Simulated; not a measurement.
**Charge state +1 of Co_Mg in MgO (Fm-3m)**

Aim: the structure, spin and electronic states of Co_Mg in MgO (Fm-3m) with charge +1. The model is a cell of 54 host atoms with 1 Mg taken out and 1 Co put in.

Program: an electronic-structure code. Level of theory: plane-wave PAW DFT, r2SCAN; relaxation and single points of a defect supercell at fixed charge in a uniform background. Results are calculated unless marked as measured.

In doubt: on Fe and Co compounds r2SCAN can change the orbital order between nearby geometries, unless the shell is half filled, which bears on forces and vibrations.

## (1) Starting point

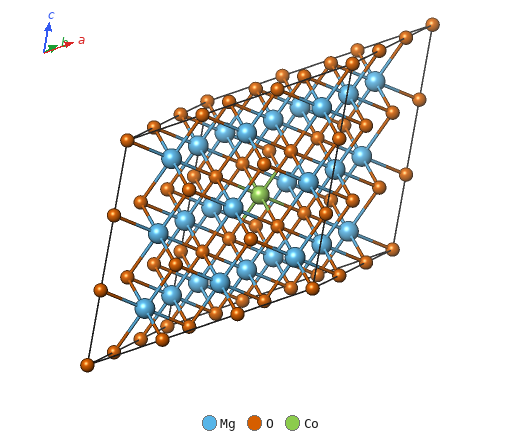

Start, viewed slightly off an axis; magnesium blue, oxygen orange, cobalt green. Bonds to atoms that aren't drawn are left out. Some periodic images of atoms are drawn too.

The cell holds 54 atoms: 26 Mg, 27 O and 1 Co. Its edges and angles: a = 8.925 Å, b = 8.925 Å, c = 8.925 Å, α = 60.0°, β = 60.0°, γ = 60.0°. It derives from MgO (space group Fm-3m). Nearest the centre at fractional (0.667, 0.667, 0.333): Co51 at 0.00 Å, O28 at 2.10 Å, O44 at 2.10 Å, O32 at 2.10 Å, O34 at 2.10 Å, O46 at 2.10 Å, O50 at 2.10 Å, Mg9 at 2.98 Å. The cell carries charge +1.

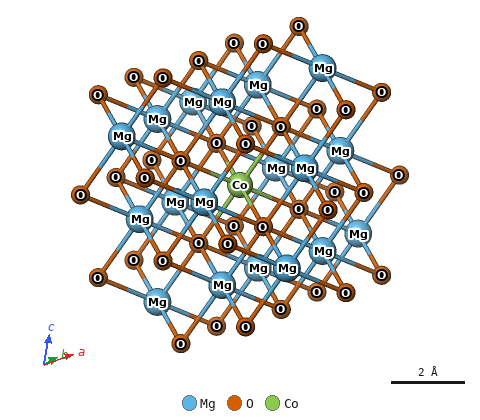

The atoms within 5 Å of the centre.

Known beforehand: the electronic dielectric constant, 3.24, and the static one, 10.37, from a response run on this crystal (DFPT, PBEsol) at that run's own cell.

The cell's shortest repeat is 8.9 Å.

The total moment is held at 4 μB.

## (2) Geometry, r2SCAN

Random displacements of about 0.05 Å break the site symmetry at the start, so that the relaxation can reach a distorted minimum if there is one. Forces are taken at one point at (¼, ¼, ¼). The cell holds 1 electron fewer than the neutral one, with a uniform background that keeps it neutral on the whole. The moment is locked at 4 μB to get this spin state; other moments, where tried, are runs of their own.

qp1_M4.relax/input.yaml reads:

```yaml
crystal:
  lattice:
    - [0.0, 6.31124291, 6.31124291]
    - [6.31124291, 0.0, 6.31124291]
    - [6.31124291, 6.31124291, 0.0]
  atoms:
    - { symbol: Mg, position: [0.0, 0.0, 0.0] }
    - { symbol: O, position: [0.16666667, 0.16666667, 0.16666667] }
    - { symbol: Mg, position: [0.0, 0.0, 0.33333333] }
    - { symbol: O, position: [0.16666667, 0.16666667, 0.5] }
    - { symbol: Mg, position: [0.0, 0.0, 0.66666667] }
    - { symbol: O, position: [0.16666667, 0.16666667, 0.83333333] }
    - { symbol: Mg, position: [0.0, 0.33333333, 0.0] }
    - { symbol: O, position: [0.16666667, 0.5, 0.16666667] }
    - { symbol: Mg, position: [0.0, 0.33333333, 0.33333333] }
    - { symbol: O, position: [0.16666667, 0.5, 0.5] }
    - { symbol: Mg, position: [0.0, 0.33333333, 0.66666667] }
    - { symbol: O, position: [0.16666667, 0.5, 0.83333333] }
    - { symbol: Mg, position: [0.0, 0.66666667, 0.0] }
    - { symbol: O, position: [0.16666667, 0.83333333, 0.16666667] }
    - { symbol: Mg, position: [0.0, 0.66666667, 0.33333333] }
    - { symbol: O, position: [0.16666667, 0.83333333, 0.5] }
    - { symbol: Mg, position: [0.0, 0.66666667, 0.66666667] }
    - { symbol: O, position: [0.16666667, 0.83333333, 0.83333333] }
    - { symbol: Mg, position: [0.33333333, 0.0, 0.0] }
    - { symbol: O, position: [0.5, 0.16666667, 0.16666667] }
    - { symbol: Mg, position: [0.33333333, 0.0, 0.33333333] }
    - { symbol: O, position: [0.5, 0.16666667, 0.5] }
    - { symbol: Mg, position: [0.33333333, 0.0, 0.66666667] }
    - { symbol: O, position: [0.5, 0.16666667, 0.83333333] }
    - { symbol: Mg, position: [0.33333333, 0.33333333, 0.0] }
    - { symbol: O, position: [0.5, 0.5, 0.16666667] }
    - { symbol: Mg, position: [0.33333333, 0.33333333, 0.33333333] }
    - { symbol: O, position: [0.5, 0.5, 0.5] }
    - { symbol: Mg, position: [0.33333333, 0.33333333, 0.66666667] }
    - { symbol: O, position: [0.5, 0.5, 0.83333333] }
    - { symbol: Mg, position: [0.33333333, 0.66666667, 0.0] }
    - { symbol: O, position: [0.5, 0.83333333, 0.16666667] }
    - { symbol: Mg, position: [0.33333333, 0.66666667, 0.33333333] }
    - { symbol: O, position: [0.5, 0.83333333, 0.5] }
    - { symbol: Mg, position: [0.33333333, 0.66666667, 0.66666667] }
    - { symbol: O, position: [0.5, 0.83333333, 0.83333333] }
    - { symbol: Mg, position: [0.66666667, 0.0, 0.0] }
    - { symbol: O, position: [0.83333333, 0.16666667, 0.16666667] }
    - { symbol: Mg, position: [0.66666667, 0.0, 0.33333333] }
    - { symbol: O, position: [0.83333333, 0.16666667, 0.5] }
    - { symbol: Mg, position: [0.66666667, 0.0, 0.66666667] }
    - { symbol: O, position: [0.83333333, 0.16666667, 0.83333333] }
    - { symbol: Mg, position: [0.66666667, 0.33333333, 0.0] }
    - { symbol: O, position: [0.83333333, 0.5, 0.16666667] }
    - { symbol: Mg, position: [0.66666667, 0.33333333, 0.33333333] }
    - { symbol: O, position: [0.83333333, 0.5, 0.5] }
    - { symbol: Mg, position: [0.66666667, 0.33333333, 0.66666667] }
    - { symbol: O, position: [0.83333333, 0.5, 0.83333333] }
    - { symbol: Mg, position: [0.66666667, 0.66666667, 0.0] }
    - { symbol: O, position: [0.83333333, 0.83333333, 0.16666667] }
    - { symbol: Co, position: [0.66666667, 0.66666667, 0.33333333], spin: 4.0 }
    - { symbol: O, position: [0.83333333, 0.83333333, 0.5] }
    - { symbol: Mg, position: [0.66666667, 0.66666667, 0.66666667] }
    - { symbol: O, position: [0.83333333, 0.83333333, 0.83333333] }
  host:
    repeats: [3, 3, 3]
    atoms:
      - { symbol: Mg, position: [0.0, 0.0, 0.0] }
      - { symbol: O, position: [0.5, 0.5, 0.5] }
total_charge: 1
basis:
  ecutwfc: 500
  xc_grid: 2
hamiltonian:
  xc: r2scan
  pseudopotentials: { kind: paw, paw: { folder: soft_1 } }
kpoints:
  mp_grid: { grid: [1, 1, 1], shift: [0.25, 0.25, 0.25] }
magnetization:
  spin_polarized: true
  initial_magnetization: 4
  spin_locking: { lock_magnetization: hard }
scf:
  occupations: { method: fixed }
  max_iter: 100
output:
  forces: true
  charged_corrections:
    epsilon: 3.24
    static_epsilon: 10.37
    defect_position: [0.666667, 0.666667, 0.333333]
relax:
  f_tol: 0.02
  max_steps: 80
  random_displacement: { amplitude: 0.05, seed: 8119 }
checkpoint:
  write: "../qp1_M4.relax.run"
  compress: false
  write_wavefunctions: true
  write_every: 100000
```

The run is started by

```console
dft run input.yaml --threads 8 --pin off --max-ram 15073MiB --backend cpu --events-out ev --progress --plain --runs-dir out
```

Numbers of over 12 decimals in the logs are rounded to 6 here.

What it wrote:

```text
[... repeated set-up lines and file paths are left out, and long positions are rounded to six places ...]
Warning: This run holds its total moment fixed (magnetization.spin_locking.lock_magnetization: hard) and mixes its density by anderson or broyden (scf.mixing.algorithm, typed or taken by auto). [...]
Engine: dft, x86_64-unknown-linux-gnu
Pseudopotentials: kind: paw
Pseudopotential: Mg, paw, valence charge 10, recommended cutoff 500 eV (meta_gga), soft_1/Mg.paw
Pseudopotential: O, paw, valence charge 6, recommended cutoff 500 eV (meta_gga), soft_1/O.paw
Pseudopotential: Co, paw, valence charge 17, recommended cutoff 500 eV (meta_gga), soft_1/Co.paw
Functional definition: r2SCAN
  parameter k0 = 0.174
  parameter k1 = 0.065
  parameter a1 = 4.9479
  exchange = r2scan_x(k0 = k0, k1 = k1, a1 = a1)
  correlation = r2scan_c
Crystal: 54 atoms, lattice volume = 502.776 Å³
Basis set: ecut = 500 eV, 12675 PW (Γ), exchange–correlation on 144×144×144 points (8 copies of the dense FFT grid, shifted against one another)
Bands: 275, of which v1, the nominal top of the filled ones, is band 219 counted from 1 (218 counted from 0)
Symmetry: 1 space group operations
k-points: 1
Non-local potential: Mg, projectors of the file, l = 0: 3, l = 1: 2, l = 2: 1
Non-local potential: O, projectors of the file, l = 0: 2, l = 1: 2, l = 2: 1
Non-local potential: Co, projectors of the file, l = 0: 3, l = 1: 2, l = 2: 3, l = 3: 1
PAW form: soft (Blöchl's): semilocal exchange-correlation on the pseudo side does not see the compensation charge
PAW frozen core: Mg, regenerated for the run's functional (the file was generated under x = pbe(κ = 0.804, μ = 0.219515), c = pbe(β = 0.066725))
PAW frozen core: O, regenerated for the run's functional (the file was generated under x = pbe(κ = 0.804, μ = 0.219515), c = pbe(β = 0.066725))
PAW frozen core: Co, regenerated for the run's functional (the file was generated under x = pbe(κ = 0.804, μ = 0.219515), c = pbe(β = 0.066725))
PAW one-centre angular grid: Mg, 302 points (default); XC on 224 Gauss nodes
PAW one-centre angular grid: O, 302 points (default); XC on 160 Gauss nodes
PAW one-centre angular grid: Co, 590 points (default); XC on 160 Gauss nodes
Initial density: superposition of atomic densities (chi_scale 0.1, normalization cell, long waves kept (reshape's long-wave potential 0.06 eV rms))
Starting moments: Σ|m| = 4 μB on 1 of 54 sites
Initial wavefunctions: pseudopotential atomic-orbital guess
Functional: x = r2scan, c = r2scan; τ floored in thin density (d = 2e-4 eV/Å³)
SCF iter   1: F=—  HF=-70652.443100 eV  |F-HF|=—  |Δ(HF+E_count)|=         —  Δρ=1.01e-1 (↑4.22e-2 ↓1.01e-1)  dr2=5.57e1  dr2_τ=5.37e-1  dr2_m=9.35e0  M=4.000 μB ∫|m|=4.028 μB  β_m=1.20  ethr=3.10e-3  ⟨swp⟩=5.0  Hψ=1571  notcnv=0  defer=104
preconditioner: auto → Resta (q_TF=auto, 2.666 Å⁻¹)  ε∞=3.3  [insulator: Δε(μ)=0.076 eV  Ē_g=16.354 eV  n_scr=168 (ndim 8)  ℏωp=24.7 eV  f_vac=0.000  ε∞_Penn≈3.3]
spin=Collinear: Resta preconditioning applied to the charge; magnetization (m = ρ↑ − ρ↓) channel mixes plain (no charge-response kernel on spin).
SCF iter   2: F=—  HF=-70656.971638 eV  |F-HF|=—  |Δ(HF+E_count)|=    4.53e0  Δρ=8.63e-2 (↑3.81e-2 ↓8.63e-2)  dr2=2.86e1  dr2_τ=2.50e-1  dr2_m=1.27e1  M=4.000 μB ∫|m|=4.451 μB  β_m=1.20  ethr=3.10e-3  ⟨swp⟩=3.5  Hψ=1052  notcnv=0  defer=102  κ⁻¹=1.0e0(r=1)
SCF iter   3: F=—  HF=-70659.905120 eV  |F-HF|=—  |Δ(HF+E_count)|=    2.93e0  Δρ=3.99e-2 (↑2.47e-2 ↓3.99e-2)  dr2=1.45e1  dr2_τ=7.76e-2  dr2_m=1.17e0  M=4.000 μB ∫|m|=4.289 μB  β_m=1.20  ethr=3.10e-3  ⟨swp⟩=2.5  Hψ=1036  notcnv=0  defer=106  κ⁻¹=1.3e-2(r=2)
SCF iter   4: F=—  HF=-70660.770059 eV  |F-HF|=—  |Δ(HF+E_count)|=   8.65e-1  Δρ=1.84e-2 (↑1.66e-2 ↓1.84e-2)  dr2=3.76e0  dr2_τ=4.60e-2  dr2_m=6.45e-2  M=4.000 μB ∫|m|=4.154 μB  β_m=1.20  ethr=3.10e-3  ⟨swp⟩=2.5  Hψ=1011  notcnv=0  defer=104  κ⁻¹=8.5e-3(r=3)
SCF iter   5: F=—  HF=-70663.494860 eV  |F-HF|=—  |Δ(HF+E_count)|=    2.72e0  Δρ=8.59e-2 (↑5.62e-3 ↓8.59e-2)  dr2=4.29e1  dr2_τ=2.23e-1  dr2_m=8.57e0  M=4.000 μB ∫|m|=4.373 μB  β_m=1.20  ethr=8.59e-4  ⟨swp⟩=2.0  Hψ=1036  notcnv=0  defer=107  κ⁻¹=4.0e-3(r=4)
SCF iter   6: F=—  HF=-70662.696235 eV  |F-HF|=—  |Δ(HF+E_count)|=   7.99e-1  Δρ=5.15e-3 (↑4.65e-3 ↓5.15e-3)  dr2=2.36e-1  dr2_τ=5.74e-3  dr2_m=1.90e-2  M=4.000 μB ∫|m|=4.199 μB  β_m=1.20  ethr=8.59e-4  ⟨swp⟩=2.0  Hψ=1007  notcnv=0  defer=106  κ⁻¹=6.5e-4(r=5)
SCF iter   7: F=—  HF=-70662.832029 eV  |F-HF|=—  |Δ(HF+E_count)|=   1.36e-1  Δρ=8.40e-3 (↑2.85e-3 ↓8.40e-3)  dr2=4.63e-1  dr2_τ=2.76e-3  dr2_m=7.20e-2  M=4.000 μB ∫|m|=4.209 μB  β_m=1.20  ethr=5.40e-5  ⟨swp⟩=2.5  Hψ=961  notcnv=0  defer=108  κ⁻¹=1.4e-4(r=6)
SCF iter   8: F=—  HF=-70662.836665 eV  |F-HF|=—  |Δ(HF+E_count)|=   4.64e-3  Δρ=4.26e-3 (↑1.12e-3 ↓4.26e-3)  dr2=1.21e-1  dr2_τ=7.15e-4  dr2_m=2.08e-2  M=4.000 μB ∫|m|=4.193 μB  β_m=1.20  ethr=5.40e-5  ⟨swp⟩=2.0  Hψ=622  notcnv=0  defer=108  κ⁻¹=3.6e-5(r=7)
SCF iter   9: F=—  HF=-70662.848533 eV  |F-HF|=—  |Δ(HF+E_count)|=   1.19e-2  Δρ=4.62e-3 (↑4.88e-4 ↓4.62e-3)  dr2=1.26e-1  dr2_τ=6.67e-4  dr2_m=2.46e-2  M=4.000 μB ∫|m|=4.195 μB  β_m=1.20  ethr=2.76e-5  ⟨swp⟩=2.0  Hψ=594  notcnv=0  defer=108  κ⁻¹=7.4e-6(r=8)
[...]
relax step  21: F+E_penalty+E_count = -70664.33115818 eV  Δ(F+E_penalty+E_count) = -1.053e-4 eV  max|allowed force component| = 1.042e-2 eV/Å  Δτ_max = 0.0016 Å  (15 SCF iters, accepted)
[...]
relax step  22: F+E_penalty+E_count = -70664.33127049 eV  Δ(F+E_penalty+E_count) = -1.123e-4 eV  max|allowed force component| = 4.358e-3 eV/Å  Δτ_max = 0.0037 Å  (18 SCF iters, accepted)
NSCF: frozen V_eff on 1 k-points
the band table was solved once a step of the walk had ended and its energy, with any forces and stress, was formed, with the checks that follow a solve (2283 applications of the Hamiltonian). They found nothing against the state; [...]
iter 1 solved again at ethr=1.07e-11 eV; its pass at ethr=3.10e-3 eV (dr2=4.70e-8 eV) is discarded
SCF iter   1: F=—  HF=-70664.331270 eV  |F-HF|=—  |Δ(HF+E_count)|=         —  Δρ=3.03e-6 (↑2.85e-6 ↓3.03e-6)  dr2=4.70e-8  dr2_τ=8.65e-10  dr2_m=3.55e-9  M=4.000 μB ∫|m|=4.150 μB  β_m=1.20  ethr=1.07e-11  ⟨swp⟩=1.0  Hψ=1532  notcnv=0
SCF iter   2: F=-70664.331271 eV  HF=-70664.331270 eV  |F-HF|=6.64e-8  |Δ(HF+E_count)|=   5.99e-8  Δρ=2.86e-6 (↑2.07e-6 ↓2.86e-6)  dr2=3.52e-8  dr2_τ=4.85e-10  dr2_m=1.21e-9  M=4.000 μB ∫|m|=4.150 μB  ethr=1.07e-11  ⟨swp⟩=3.0  Hψ=1391  notcnv=0
SCF 23 converged in 2 iterations: F = -70664.331271 eV  dr2 = 3.52e-8
NSCF: frozen V_eff on 1 k-points
the band table was solved once a step of the walk had ended and its energy, with any forces and stress, was formed, with the checks that follow a solve (1600 applications of the Hamiltonian). They found nothing against the state; [...]
SCF converged after 2 iterations
Stability not checked: this state was not tested for a lower state beside it, because the mixer in use, unlike msr1, does not test its closes by its own steps (another_mixer; see scf.mixing.algorithm and scf.lower_state_search)
Magnetization: 4.0000 μB (221.0000 up, 217.0000 down)
Absolute magnetization: 4.1489 μB (∫|ρ↑−ρ↓|, with the PAW one-centre terms)
Spin contamination: 0.0072 ħ² per cell (⟨S²⟩ above its minimum at these occupations)
Per-site moments (μB) at R_I (Å): [(0.00164538, 0.860890), (0.00461792, 0.862436), (-2.8273611459761396e-5, 0.868261), [... 51 left out ...]
Free energy (F): -70664.331271 eV
Harris-Foulkes:  -70664.331270 eV  (|F-HF|=6.64e-8)
Internal energy: -70664.331271 eV  (E = F + TS)
E sigma→0 (E₀):  -70664.331271 eV
Fermi energy:    8.162429 (↑ 8.107092, ↓ 8.162429) eV
--- Per-component energies (eV) ---
  E_band       = -8511.869292
  E_kinetic    = 6797.529541
  E_local      = -47743.639048  (includes V_loc(G=0)·N_el)
  E_nonlocal   = 6895.901111
  E_hartree    = 16247.368644
  E_xc         = -2712.323806
  E_vxc        = -3910.044759  (∫ρ·V_xc dr)
  E_paw        = -13943.171974  (= ΣΔE_a)
  E_vpaw       = -3296.939846  (= ΣTr[D̂ρ^β])
  E_aug_tail   = 0.007666  (compensation charges beyond the density's cutoff)
  E_vtau       = 250.579738  (kinetic-family band-sum trace: ∫τ·v_τ [+ j·A + Jᵃ·Aᵃ] dr)
  E_ewald      = -36204.164378
  E_core_change = -1.839025  (= ΣΔE_core)
  E_smearing   = -0.000000  (= −TS)
  E_closure    = -0.000000  (closes the sum)
  E_deformation_potential = 18.471109  (in the stress; not in F)
  Σ components = -70664.331271   (vs F -70664.331271, Δ=0.00e0)
--- Forces (eV/Å), atoms counted from 1 ---
  atom   1  Mg     0.00029766    -0.00055218     0.00070950
  atom   2  O     -0.00017380    -0.00064138    -0.00061983
  [... 25 atoms left out ...]
  atom  28  O     -0.00010591     0.00215704     0.00171076
  [... 3 atoms left out ...]
  atom  32  O     -0.00425458     0.00077199     0.00219947
  [... 1 atom left out ...]
  atom  34  O      0.00135036     0.00373794    -0.00083815
  atom  35  Mg     0.00085713    -0.00216285    -0.00074981
  [... 8 atoms left out ...]
  atom  44  O     -0.00162584    -0.00481310    -0.00033467
  [... 1 atom left out ...]
  atom  46  O      0.00379696    -0.00191241    -0.00336510
  atom  47  Mg    -0.00126154     0.00094783    -0.00081252
  [... 2 atoms left out ...]
  atom  50  O     -0.00016735    -0.00333917    -0.00305086
  atom  51  Co     0.00125318    -0.00093251    -0.00008397
  [... 1 atom left out ...]
  atom  53  Mg     0.00040561    -0.00027094     0.00006515
  [... 1 atom left out ...]
  max |Σ_I F_I| component: 3.39e-2 eV/Å
--- Charged-cell corrections in eV (Makov–Payne, q = +1.000 e, ε = 10.370) ---
  F (periodic)     = -70664.331271  (uncorrected; the corrections below are reported, never added to it)
  E_corr1          = +0.252188  (monopole, q²α_M/2εL)
  F Makov-Payne    = -70664.079083  (F + E_corr1; no measured alignment; for a localised charge, not one spread in a band: unchecked)
  no potential alignment in this run, which stands beside a crystal: run the host's input off dft write-host-input, and read the two finished runs by dft place-levels (neither reads a slab, a wire or a sheet, whose cell leaves a vacuum)
--- Band table (eV) ---
  k-point 0 ↑: bands = ["-93.7586", "-67.1261", "-67.1258", "-67.0560", [... 267 left out ...] "21.4702", "21.4850", "21.5037", "21.6258"]
  k-point 0 ↓: bands = ["-88.6711", "-67.1254", "-67.1250", "-67.0561", [... 267 left out ...] "21.5349", "21.5885", "21.5924", "21.6851"]
--- Relaxed structure (22 steps of the walk, 20 accepted, 0 SCFs on fresh bases) ---
  F+E_penalty+E_count = -70664.33127049 eV   max|allowed force component| = 4.358e-3 eV/Å
  atoms:
    - { symbol: Mg, position: [0.000461, 0.001359, -0.001335] }
    - { symbol: O, position: [0.167131, 0.165353, 0.166315] }
    [... 25 atoms left out ...]
    - { symbol: O, position: [0.501273, 0.501841, 0.498354] }
    [... 3 atoms left out ...]
    - { symbol: O, position: [0.507576, 0.825702, 0.175376] }
    [... 1 atom left out ...]
    - { symbol: O, position: [0.500868, 0.831444, 0.497643] }
    - { symbol: Mg, position: [0.330902, 0.666641, 0.668290] }
    [... 8 atoms left out ...]
    - { symbol: O, position: [0.830745, 0.501892, 0.169123] }
    [... 1 atom left out ...]
    - { symbol: O, position: [0.824054, 0.507641, 0.491385] }
    - { symbol: Mg, position: [0.664286, 0.331153, 0.668879] }
    [... 2 atoms left out ...]
    - { symbol: O, position: [0.830362, 0.831519, 0.168389] }
    - { symbol: Co, position: [0.665833, 0.666657, 0.333373] }
    [... 1 atom left out ...]
    - { symbol: Mg, position: [0.664335, 0.668183, 0.668636] }
    [... 1 atom left out ...]
```

Elapsed: 9.3 min, on 8 threads of Intel Xeon Platinum 8175M at 2.50GHz (Skylake/Cascade Lake), shared host; peak memory 2.7 GiB.

Step by step:

| step | energy less that of the first step (eV) | largest force component (eV/Å) |
| --- | --- | --- |
| 1 | 0.0000 | 1.5789 |
| 2 | -1.0938 | 0.8534 |
| 3 | -1.3843 | 0.5113 |
| 4 | -1.4755 | 0.1400 |
| 5 | -1.4824 | 0.0218 |
| 6 | -1.4825 | 0.0119 |
| 7 | -1.4825 | 0.0033 |
| 8 | -1.4826 | 0.0027 |
| 9 | -1.4826 | 0.0028 |
| 10 | -1.4826 | 0.0045 |
| 11 | -1.4826 | 0.0056 |
| 12 | -1.0904 | 1.5853 |
| 13 | -1.4826 | 0.0075 |
| 14 | -1.4826 | 0.0050 |
| 15 | -1.4827 | 0.0066 |
| 16 | -1.4827 | 0.0089 |
| 17 | -1.4828 | 0.0100 |
| 18 | -1.4836 | 0.0185 |
| 19 | -0.9062 | 1.8354 |
| 20 | -1.4837 | 0.0141 |
| 21 | -1.4838 | 0.0104 |
| 22 | -1.4839 | 0.0044 |

Relaxation steps 12, 19 were tried and not accepted.

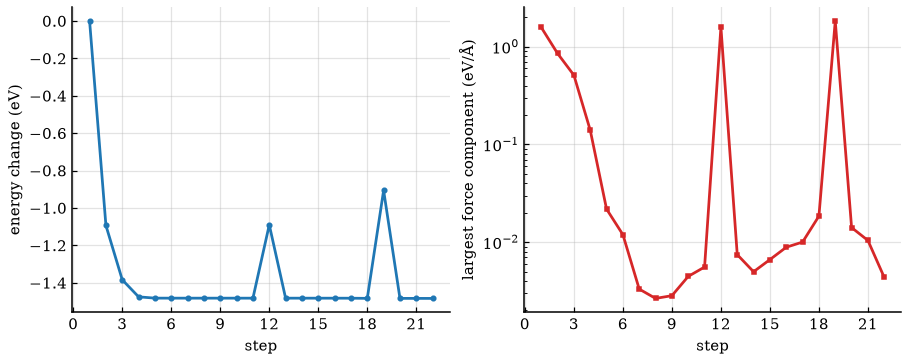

Energy and largest force along the relaxation.

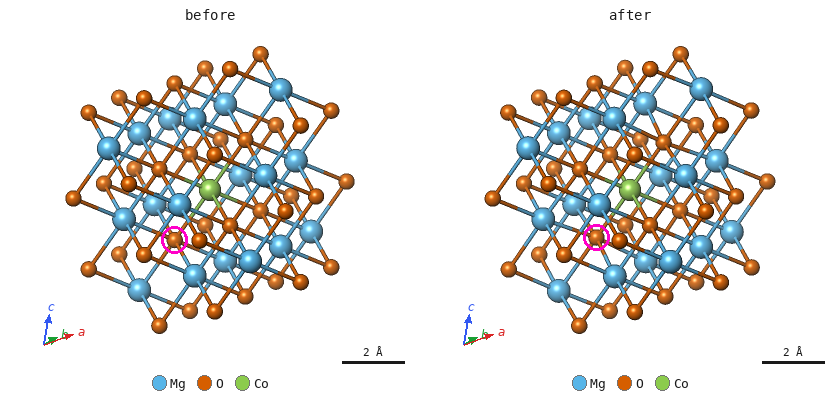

Before and after: the atoms that start within 5 Å of the centre. O32, which moves most, is ringed if it is among them.

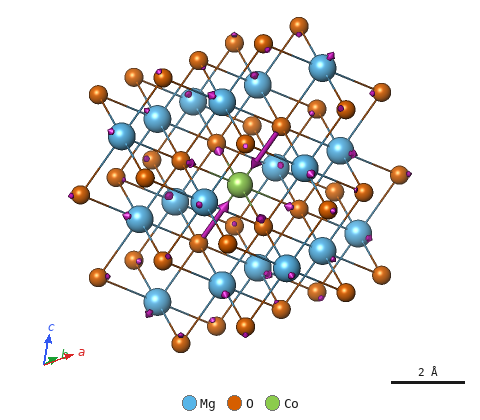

Displacements in the relaxation from the typed sites near the centre, exaggerated, the mean shift taken out; the longest in the cell stands for 0.11 Å.

The atoms that moved most (Å, from the sites as typed, ahead of the random displacement, the mean shift of all atoms taken out):

| atom | dx | dy | dz | length |
| --- | --- | --- | --- | --- |
| O32 | 0.006 | 0.108 | 0.005 | 0.108 |
| O46 | -0.006 | -0.108 | -0.005 | 0.108 |
| O34 | -0.027 | -0.004 | -0.001 | 0.027 |
| O44 | 0.027 | 0.004 | 0.001 | 0.027 |
| O28 | 0.001 | 0.003 | 0.025 | 0.025 |
| O50 | -0.001 | -0.003 | -0.025 | 0.025 |
| Mg9 | -0.024 | 0.005 | 0.000 | 0.024 |
| Mg21 | 0.024 | -0.005 | 0.000 | 0.024 |

The largest force component ends at 0.0044 eV/Å, within the tolerance of 0.02 eV/Å. The energy fell by 1.48 eV, counted from the randomly displaced start.

Neighbours of Co51 at the end:

| atom | distance (Å) |
| --- | --- |
| O46 | 1.996 |
| O32 | 1.996 |
| O44 | 2.077 |
| O34 | 2.077 |
| O28 | 2.079 |
| O50 | 2.079 |
| Mg39 | 2.989 |
| Mg45 | 2.989 |
| Mg13 | 2.989 |
| Mg35 | 2.989 |
| Mg53 | 2.993 |
| Mg49 | 2.993 |
| Mg15 | 2.993 |
| Mg33 | 2.993 |
| Mg47 | 2.995 |
| Mg37 | 2.995 |

(Continued in part 2 of 2.)

[Logs are printed without paths, hosts, clocks, repeated set-up lines and the standing remarks that a program may print on its own settings, such as how far it seeks lower states.]

[Hosts, paths, dates, database ids (printed as entryN), source tags and the programs' standing remarks are cut or masked in the printed files.]

[A defect's name tells the site on which it was built; relaxed atoms can leave that site.]

[For some hosts the program warned that the k-mesh of the response run may be too coarse for force constants and the static dielectric constant; such warnings are not shown here.]
